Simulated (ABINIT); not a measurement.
# Quasiparticle gap of CaS (Oldhamite) in ABINIT, part 2 of 3

Wanted: ground state, empty states, screening and self-energy for CaS (Oldhamite).

ABINIT 10.8.3; PBE and many-body steps on it, plane waves. Known limits of the many-body steps: not at the basis limit; coarse k mesh.

So far. Step 2 (Ground state): The gap is indirect, with the least direct gap 0.81 eV higher.

The database entry behind the starting cell differs from later determinations by our own check (0.1 to 0.3 % short, probably kX units), so it need not match the best structure at ambient conditions.

## 3. Bands along the symmetry lines

Level of this step: DFT, PBE, plane waves, norm-conserving pseudopotentials (ABINIT).

The cheap functional maps the bands first; the places of the edges decide which points the dearer methods must see.

run.abi reads:

```
acell 3*1.0 Angstrom
rprim 
  -0.000000000000 2.843000000000 2.843000000000
  2.843000000000 -0.000000000000 2.843000000000
  2.843000000000 2.843000000000 -0.000000000000
ntypat 2
znucl 20 16
natom 2
typat 1 2
xred 
  0.000000000000 0.000000000000 0.000000000000
  0.500000000000 0.500000000000 0.500000000000
pp_dirpath "pseudos"
pseudos "Ca.upf, S.upf"
ecut 28
iscf -2
irdden 1
kptopt 0
nkpt 50
kpt 
  0.00000000 0.00000000 0.00000000
  0.06250000 0.00000000 0.06250000
  0.12500000 0.00000000 0.12500000
  0.18750000 0.00000000 0.18750000
  0.25000000 0.00000000 0.25000000
  0.31250000 0.00000000 0.31250000
  0.37500000 0.00000000 0.37500000
  0.43750000 0.00000000 0.43750000
  0.50000000 0.00000000 0.50000000
  0.51562500 0.03125000 0.51562500
  0.53125000 0.06250000 0.53125000
  0.54687500 0.09375000 0.54687500
  0.56250000 0.12500000 0.56250000
  0.57812500 0.15625000 0.57812500
  0.59375000 0.18750000 0.59375000
  0.60937500 0.21875000 0.60937500
  0.62500000 0.25000000 0.62500000
  0.37500000 0.37500000 0.75000000
  0.32812500 0.32812500 0.65625000
  0.28125000 0.28125000 0.56250000
  0.23437500 0.23437500 0.46875000
  0.18750000 0.18750000 0.37500000
  0.14062500 0.14062500 0.28125000
  0.09375000 0.09375000 0.18750000
  0.04687500 0.04687500 0.09375000
  0.00000000 0.00000000 0.00000000
  0.06250000 0.06250000 0.06250000
  0.12500000 0.12500000 0.12500000
  0.18750000 0.18750000 0.18750000
  0.25000000 0.25000000 0.25000000
  0.31250000 0.31250000 0.31250000
  0.37500000 0.37500000 0.37500000
  0.43750000 0.43750000 0.43750000
  0.50000000 0.50000000 0.50000000
  0.50000000 0.46875000 0.53125000
  0.50000000 0.43750000 0.56250000
  0.50000000 0.40625000 0.59375000
  0.50000000 0.37500000 0.62500000
  0.50000000 0.34375000 0.65625000
  0.50000000 0.31250000 0.68750000
  0.50000000 0.28125000 0.71875000
  0.50000000 0.25000000 0.75000000
  0.50000000 0.21875000 0.71875000
  0.50000000 0.18750000 0.68750000
  0.50000000 0.15625000 0.65625000
  0.50000000 0.12500000 0.62500000
  0.50000000 0.09375000 0.59375000
  0.50000000 0.06250000 0.56250000
  0.50000000 0.03125000 0.53125000
  0.50000000 0.00000000 0.50000000
istwfk *1
nband 18
nbdbuf 5
tolwfr 1e-07
nstep 50
prtwf 0
prtvol 0
indata_prefix "in"
outdata_prefix "out"
tmpdata_prefix "tmp"
```

Launch:

```
OMP_NUM_THREADS=1 mpirun -n 8 abinit run.abi > log
```

Numbers of over 12 decimals in the logs are rounded to 6 here.

Output:

```text
.Version 10.8.3 of ABINIT. v10.8.2 released Aug 2026.

 Symmetries : space group Fm -3 m (#225); Bravais cF (face-center cubic)
[... echo of the input left out ...]
== DATASET  1 ==================================================================
-   mpi_nproc: 8, omp_nthreads: 1 (-1 if OMP is not activated)

--- !DatasetInfo
iteration_state: {dtset: 1, }
dimensions: {natom: 2, nkpt: 50, mband: 18, nsppol: 1, nspinor: 1, nspden: 1, mpw: 2214, }
cutoff_energies: {ecut:  28.0, pawecutdg:  -1.0, }
electrons: {nelect:   1.60000000E+01, charge:   0.00000000E+00, occopt:   1.00000000E+00, tsmear:   1.00000000E-02, }

 Real(R)+Recip(G) space primitive vectors, cartesian coordinates (Bohr,Bohr^-1):
 R(1)=  0.0000000  5.3724914  5.3724914  G(1)= -0.0930667  0.0930667  0.0930667
 R(2)=  5.3724914  0.0000000  5.3724914  G(2)=  0.0930667 -0.0930667  0.0930667
 R(3)=  5.3724914  5.3724914  0.0000000  G(3)=  0.0930667  0.0930667 -0.0930667
 Unit cell volume ucvol=  3.1013957E+02 bohr^3
 Angles (23,13,12)=  6.00000000E+01  6.00000000E+01  6.00000000E+01 degrees

 getcut: wavevector=  0.0000  0.0000  0.0000  ngfft=  40  40  40
         ecut(hartree)=     28.000   => boxcut(ratio)=   2.21017

 getcut : COMMENT -
  Note that boxcut > 2.2 ; recall that boxcut=Gcut(box)/Gcut(sphere) = 2
  is sufficient for exact treatment of convolution.
  Such a large boxcut is a waste : you could raise ecut
  e.g. ecut=   34.193873 Hartrees makes boxcut=2

--- Pseudopotential description ------------------------------------------------
- Ca Generated using ONCVPSP code by D. R. Hamann
- 20.00000  10.00000  171031                  znucl, zion, pspdat
12 -101130 2 -1 1766                          pspcod,pspxc,lmax,lloc,mmax
     nproj     2     2     2
  pspatm : epsatm=   12.33471919
         --- l  ekb(1:nproj) -->
             0   10.063789    0.972391
             1    3.049878    0.471799
             2   -3.406671   -1.078890
 pspatm: atomic psp has been read  and splines computed

- S Generated using ONCVPSP code by D. R. Hamann
- 16.00000   6.00000  171031                  znucl, zion, pspdat
12 -101130 2 -1 1146                          pspcod,pspxc,lmax,lloc,mmax
     nproj     2     2     2
  pspatm : epsatm=    9.01821529
         --- l  ekb(1:nproj) -->
[...]
pspatm: atomic psp has been read  and splines computed

--------------------------------------------------------------------------------

================================================================================
 prteigrs : about to open file out_EIG
 Non-SCF case, kpt    1 (  0.00000  0.00000  0.00000), residuals and eigenvalues=
  6.81E-08  2.74E-08  3.35E-08  8.62E-08  3.47E-08  2.47E-08  5.30E-08  6.38E-08
  5.65E-08  5.96E-08  5.48E-08  8.31E-08  3.62E-08  9.10E-08  2.42E-07  4.33E-05
  8.01E-05  7.26E-04
 -1.2862E+00 -5.8697E-01 -5.8697E-01 -5.8697E-01 -2.6163E-01  1.5493E-01
[...]
6.72E-08  7.76E-08  2.81E-08  8.01E-08  5.86E-08  2.77E-08  2.84E-08  6.22E-08
[...]
7.77E-04  1.21E-03
[...]
Non-SCF case, kpt    3 (  0.12500  0.00000  0.12500), residuals and eigenvalues=
[...]
1.96E-04  4.43E-04
[...]
Non-SCF case, kpt   49 (  0.50000  0.03125  0.53125), residuals and eigenvalues=
[...]
Non-SCF case, kpt   50 (  0.50000  0.00000  0.50000), residuals and eigenvalues=
[...]
1.2520E-01  1.2520E-01  2.4141E-01  3.6073E-01  3.7711E-01  4.0432E-01
  4.0458E-01  4.0458E-01  5.3677E-01  5.8977E-01  6.6897E-01  6.7112E-01

--- !ResultsGS
iteration_state: {dtset: 1, }
comment   : Summary of ground state results
lattice_vectors:
- [ -0.0000000,   5.3724914,   5.3724914, ]
- [  5.3724914,  -0.0000000,   5.3724914, ]
- [  5.3724914,   5.3724914,  -0.0000000, ]
lattice_lengths: [   7.59785,    7.59785,    7.59785, ]
lattice_angles: [ 60.000,  60.000,  60.000, ] # degrees, (23, 13, 12)
lattice_volume:   3.1013957E+02
convergence: {deltae:  0.000E+00, res2:  0.000E+00, residm:  9.986E-08, diffor:  0.000E+00, }
etotal    :  -4.99080441E+01
entropy   :   0.00000000E+00
fermie    :   1.54929128E-01
cartesian_stress_tensor: null
pressure_GPa: null
xred      :
- [  0.0000E+00,   0.0000E+00,   0.0000E+00, Ca]
- [  5.0000E-01,   5.0000E-01,   5.0000E-01,  S]
cartesian_forces: null
force_length_stats: {min: null, max: null, mean: null, }

 Integrated electronic density in atomic spheres:
 ------------------------------------------------
 Atom  Sphere_radius  Integrated_density
[...]
================================================================================

 ----iterations are completed or convergence reached----

 Mean square residual over all n,k,spin=   52.834E-09; max=  99.863E-09
 reduced coordinates (array xred) for    2 atoms
       0.000000000000      0.000000000000      0.000000000000
       0.500000000000      0.500000000000      0.500000000000

 cartesian coordinates (angstrom) at end:
    1      0.000000     0.000000     0.000000
    2      2.843000     2.843000     2.843000
 length scales=  1.889726125908  1.889726125908  1.889726125908 bohr
              =  1.000000000000  1.000000000000  1.000000000000 angstroms
 prteigrs : about to open file out_EIG
 Eigenvalues (hartree) for nkpt=  50  k points:
 kpt#   1, nband= 18, wtk=  1.00000, kpt=  0.0000  0.0000  0.0000 (reduced coord)
[...]
kpt#   2, nband= 18, wtk=  1.00000, kpt=  0.0625  0.0000  0.0625 (reduced coord)
[...]
kpt#   3, nband= 18, wtk=  1.00000, kpt=  0.1250  0.0000  0.1250 (reduced coord)
[...]
kpt#  49, nband= 18, wtk=  1.00000, kpt=  0.5000  0.0313  0.5313 (reduced coord)
[...]
0.66578    0.67841
 kpt#  50, nband= 18, wtk=  1.00000, kpt=  0.5000  0.0000  0.5000 (reduced coord)
  -1.28564   -0.59153   -0.58878   -0.58878   -0.23857    0.07097    0.12520    0.12520
   0.24141    0.36073    0.37711    0.40432    0.40458    0.40458    0.53677    0.58977
   0.66897    0.67112

== END DATASET(S) ==============================================================
================================================================================

 -outvars: echo values of variables after computation  --------
            nband          18
             nkpt          50
          spgroup         225
 [... the other variables as echoed above ...]

 Calculation completed.
```

Wall time 9.7 s (8 MPI ranks of Arm Neoverse N1, shared host); peak memory 0.49 GiB; 77 s of CPU time.

This step gave:

```yaml
gap: 2.353 eV
k_of_the_valence_top: 0, 0, 0
k_of_the_conduction_bottom: 0.5, 0, 0.5
least_direct_gap: 3.162 eV
```

The gap is 2.353 eV, as in the run before at this level.

The electronic bands at the labelled points (eV, zero at the top of the highest filled band; v1 is the highest filled band, c1 the lowest empty one):

```csv
point,v4,v3,v2,v1,c1,c2,c3,c4
Γ,-11.34,0.00,0.00,0.00,4.16,4.16,4.16,4.18
X,-10.71,-2.28,-0.81,-0.81,2.35,5.60,6.05,6.79
U,-10.61,-2.04,-1.87,-1.02,3.68,6.31,6.43,6.44
jump to K,-10.61,-2.04,-1.87,-1.02,3.68,6.31,6.43,6.44
Γ,-11.34,0.00,0.00,0.00,4.16,4.16,4.16,4.18
L,-10.52,-3.10,-1.16,-1.16,5.23,6.07,6.20,6.20
W,-10.59,-1.79,-1.79,-1.55,4.83,4.83,6.01,6.43
X,-10.71,-2.28,-0.81,-0.81,2.35,5.60,6.05,6.79
```

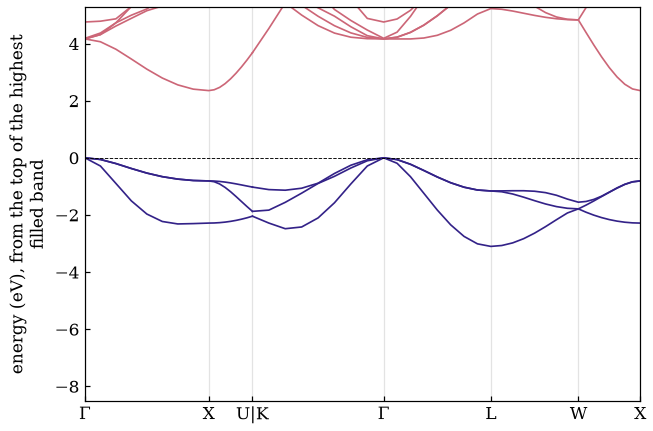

Electronic bands along the path; lines of filled and empty bands in two colours.

## 4. Empty states on the mesh, 4×4×4 mesh, 268 bands

The sums over transitions need many empty states on a uniform mesh; this step solves for them.

run.abi reads:

```
acell 3*1.0 Angstrom
rprim 
  -0.000000000000 2.843000000000 2.843000000000
  2.843000000000 -0.000000000000 2.843000000000
  2.843000000000 2.843000000000 -0.000000000000
ntypat 2
znucl 20 16
natom 2
typat 1 2
xred 
  0.000000000000 0.000000000000 0.000000000000
  0.500000000000 0.500000000000 0.500000000000
pp_dirpath "pseudos"
pseudos "Ca.upf, S.upf"
ecut 28
ngkpt 4 4 4
nshiftk 1
shiftk 0 0 0
kptopt 1
chksymbreak 0
irdden 1
istwfk *1
nband 268
prtvol 0
optdriver 6
gwr_task "HDIAGO"
paral_kgb 0
occopt 1
indata_prefix "in"
outdata_prefix "out"
tmpdata_prefix "tmp"
```

Output:

```text
[banner, memory and clock lines left out]
.Version 10.8.3 of ABINIT. v10.8.2 released Aug 2026.

 Symmetries : space group Fm -3 m (#225); Bravais cF (face-center cubic)
[... echo of the input left out ...]
== DATASET  1 ==================================================================
-   mpi_nproc: 8, omp_nthreads: 1 (-1 if OMP is not activated)

--- !DatasetInfo
iteration_state: {dtset: 1, }
dimensions: {natom: 2, nkpt: 8, mband: 268, nsppol: 1, nspinor: 1, nspden: 1, mpw: 2209, }
cutoff_energies: {ecut:  28.0, pawecutdg:  -1.0, }
electrons: {nelect:   1.60000000E+01, charge:   0.00000000E+00, occopt:   1.00000000E+00, tsmear:   1.00000000E-02, }

.Using double precision arithmetic; gwpc =  8

- Reading GS density from: in_DEN

--- Pseudopotential description ------------------------------------------------
- Ca Generated using ONCVPSP code by D. R. Hamann
- 20.00000  10.00000  171031                  znucl, zion, pspdat
12 -101130 2 -1 1766                          pspcod,pspxc,lmax,lloc,mmax
     nproj     2     2     2
  pspatm : epsatm=   12.33471919
         --- l  ekb(1:nproj) -->
             0   10.063789    0.972391
             1    3.049878    0.471799
             2   -3.406671   -1.078890
 pspatm: atomic psp has been read  and splines computed

- S Generated using ONCVPSP code by D. R. Hamann
- 16.00000   6.00000  171031                  znucl, zion, pspdat
12 -101130 2 -1 1146                          pspcod,pspxc,lmax,lloc,mmax
     nproj     2     2     2
  pspatm : epsatm=    9.01821529
         --- l  ekb(1:nproj) -->
             0    6.763951    0.574108
             1    3.227080    0.887329
             2   -3.547662   -0.986524
 pspatm: atomic psp has been read  and splines computed

   3.41646952E+02                                ecore*ucvol(ha*bohr**3)

 Total charge density [el/Bohr^3]
)     Maximum=    7.5583E-01  at reduced coord.    0.0750    0.9000    0.9750
)     Minimum=    1.0309E-03  at reduced coord.    0.5000    0.5000    0.5000
   Integrated=    1.6000E+01

 === KS gaps after direct diagonalization ===
 Indirect band gap semiconductor
 Fundamental gap:     2.353 (eV)
   VBM:     4.216 (eV) at k: [ 0.0000E+00,  0.0000E+00,  0.0000E+00]
   CBM:     6.569 (eV) at k: [ 5.0000E-01,  5.0000E-01,  0.0000E+00]
 Direct gap:         3.162 (eV) at k: [ 5.0000E-01,  5.0000E-01,  0.0000E+00]

== END DATASET(S) ==============================================================

 -outvars: echo values of variables after computation  --------
           etotal      0.0000000000E+00
            nband         268
             nkpt           8
          spgroup         225
 [... the other variables as echoed above ...]

 Calculation completed.
```

It took 22 s on 8 MPI ranks; peak memory 2.6 GiB.

Numbers from this step:

```
gap                                                           : 2.353 eV
k of the valence top                                          : 0, 0, 0
k of the conduction bottom                                    : 0.5, 0.5, 0
least direct gap                                              : 3.162 eV
k points computed                                             : 8
lowest point of the top converged band, above the valence top : 165.6358 eV
```

On this mesh the gap is 2.353 eV.

## 5. Screening, 4×4×4 mesh, 260 bands, screening to 244.9 eV

The RPA dielectric matrix is built and inverted for each q.

This step: RPA screening on PBE, plane waves, norm-conserving pseudopotentials.

Changes to run.abi since step 4:

```diff
@@ -20,10 +20,11 @@
 chksymbreak 0
-irdden 1
 istwfk *1
-nband 268
-prtvol 0
-optdriver 6
-gwr_task "HDIAGO"
-paral_kgb 0
 occopt 1
+irdwfk 1
+optdriver 3
+nband 260
+ecuteps 9
+inclvkb 2
+awtr 1
+symchi 1
 indata_prefix "in"
```

Output:

```text
.Version 10.8.3 of ABINIT. v10.8.2 released Aug 2026.

 Symmetries : space group Fm -3 m (#225); Bravais cF (face-center cubic)
[... echo of the input left out ...]
== DATASET  1 ==================================================================
-   mpi_nproc: 8, omp_nthreads: 1 (-1 if OMP is not activated)

--- !DatasetInfo
iteration_state: {dtset: 1, }
dimensions: {natom: 2, nkpt: 8, mband: 260, nsppol: 1, nspinor: 1, nspden: 1, mpw: 2209, }
cutoff_energies: {ecut:  28.0, pawecutdg:  -1.0, }
electrons: {nelect:   1.60000000E+01, charge:   0.00000000E+00, occopt:   1.00000000E+00, tsmear:   1.00000000E-02, }

 SCREENING: Calculation of the susceptibility and dielectric matrices

 Based on a program developped by R.W. Godby, V. Olevano, G. Onida, and L. Reining.
 Incorporated in ABINIT by V. Olevano, G.-M. Rignanese, and M. Torrent.
.Using double precision arithmetic ; gwpc =  8

[... cell and pseudopotentials left out ...]
--------------------------------------------------------------------------------

 ==== K-mesh for the wavefunctions ====
 Number of points in the irreducible wedge :     8
[... list of points left out ...]
 Together with 48 symmetry operations and time-reversal symmetry
 yields    64 points in the full Brillouin Zone.

 ==== Q-mesh for the screening function ====
 Number of points in the irreducible wedge :     8
[... list of points left out ...]
 Together with 48 symmetry operations and time-reversal symmetry
 yields    64 points in the full Brillouin Zone.

 setmesh: FFT mesh size selected  =    30x   30x   30
          total number of points  =        27000

 vcoul_init : cutoff-mode = AUXILIARY_FUNCTION
 q-points for optical limit:   1
     1)      0.000010    0.000020    0.000030

- screening: taking advantage of time-reversal symmetry
- Maximum band index for partially occupied states nbvw = 8
- Remaining bands to be divided among processors   nbcw = 252
- Number of bands treated by each node ~31

 Number of electrons calculated from density =   16.0000; Expected =   16.0000
 average of density, n =  0.051590
 r_s =    1.6664
 omega_plasma =   21.9097 [eV]

 calculating chi0 at frequencies [eV] :
  1    0.000000E+00    0.000000E+00
  2    0.000000E+00    2.190973E+01

--------------------------------------------------------------------------------
  q-point number  1        q = ( 0.000000, 0.000000, 0.000000) [r.l.u.]
--------------------------------------------------------------------------------
[... chi0 elements left out ...]
 For q-point:  0.000010 0.000020 0.000030
  dielectric constant =   5.0397
  dielectric constant without local fields =   5.9051

  Average fulfillment of the sum rule on Im[epsilon] for q-point    1 :     85.44  [%]
[... wings left out ...]
  q-point number  2        q = ( 0.250000, 0.000000, 0.000000) [r.l.u.]
--------------------------------------------------------------------------------
[... chi0 elements left out ...]
  Average fulfillment of the sum rule on Im[epsilon] for q-point    2 :     86.91  [%]

 [... 6 further q-points ...]
```

Wall time 1.7 min (8 MPI ranks); peak memory 1.9 GiB.

This step gave:

```yaml
eps_infinity_with_local_fields_on_this_mesh_along_the_program_s_q_direction: 5.040
the_same_without_local_fields: 5.905
plasma_frequency: 21.91 eV
plane_waves_in_the_screening_matrix: 411
```

Local fields lower ε∞ by 15 %. On a Γ-centred mesh this coarse the value itself is usually too large, while a short band sum pulls it down.

(Part 2 of 3 ends here.)

[Paths, hosts, dates, memory and timing lines, banners, echoed tables and standing remarks are left out of the program output.]

[Logs are printed without paths, hosts, clocks, repeated set-up lines and the standing remarks that a program may print on its own settings, such as how far it seeks lower states.]

[Runs of the session that timed out or met a known fault of the program may be left out.]

[Hosts, paths, dates, database ids (printed as entryN), source tags and the programs' standing remarks are cut or masked in the printed files.]

[G0W0 gaps are taken among the corrected bands and points alone; a level outside them can change the order at an edge.]

[Where the unnamed code stands beside ABINIT at settings called matched, ABINIT's density can come from a denser mesh and the files from another edition; pairs whose starting gaps differed by over 0.03 eV were left out, so agreement reads better than it is.]
